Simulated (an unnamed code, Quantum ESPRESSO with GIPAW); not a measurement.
# SrH₂O₂·H₂O: the ¹⁷O central transition at 11.7 and 23.5 T

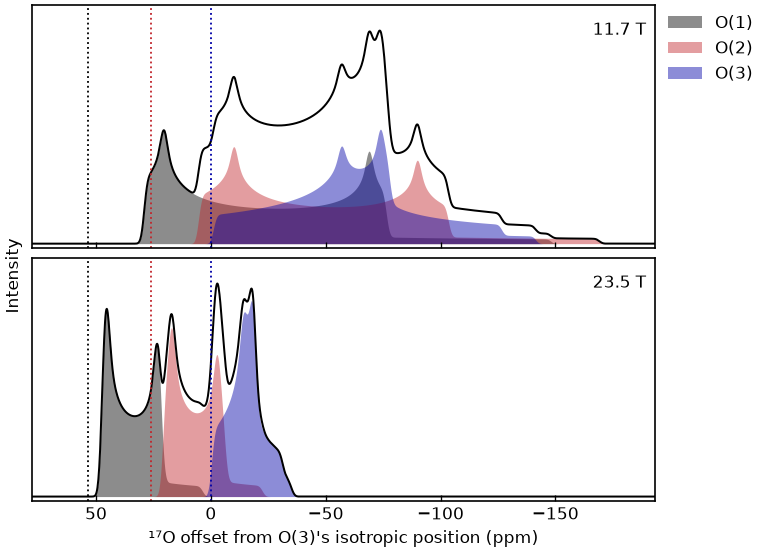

SrH₂O₂·H₂O (space group P2₁, No. 4). The magnetic shielding tensors come from a GIPAW calculation (PBEsol, Quantum ESPRESSO), after the atoms had been relaxed in the given cell. The field gradients at the nuclei come from a PBEsol calculation by the unnamed code on the same atoms. ¹⁷O has spin 5/2. Drawn is its central transition under fast spinning, to second order in the quadrupolar coupling, with 2.7 ppm of broadening; dotted lines mark the isotropic shifts.

| site | neighbours | atoms in the computed cell | offset (ppm) | C_Q (MHz) | η |
| --- | --- | --- | --- | --- | --- |
| O(1) | the oxygen of a hydroxyl group | 2 | 53.7 | 7.83 | 0.07 |
| O(2) | the oxygen of a hydroxyl group | 2 | 26.0 | 7.69 | 0.14 |
| O(3) | the oxygen of a water molecule | 2 | 0.0 | 6.27 | 0.76 |

The steps and horns of the line aren't separate sites; they belong to crystallites turned differently against the field. The second-order effect pulls the line to the right of its isotropic position, the centre of gravity of O(1) by 80.8 ppm at 11.7 T and by 20.0 ppm at 23.5 T. In ppm it falls with the square of the field, so the width shrinks by the same factor, 4.0. Whether SrH₄O₃ takes this structure at room conditions isn't tested here.

Measured cost of this study's runs, whether or not they are used above (PBEsol, SrH4O3, 16 atoms, k-mesh 5×3×3), on shared hosts:

| program | run | cutoff | hardware | wall time |
| --- | --- | --- | --- | --- |
| unnamed code | SCF and fields at the nuclei | 420 eV | 4 threads of Arm Neoverse V2 | 2.6 s |

Each time is that of one step. Some steps read the files of earlier runs, which need not all be listed here.

[This study's Quantum ESPRESSO runs used a patched development version (8.0dev).]
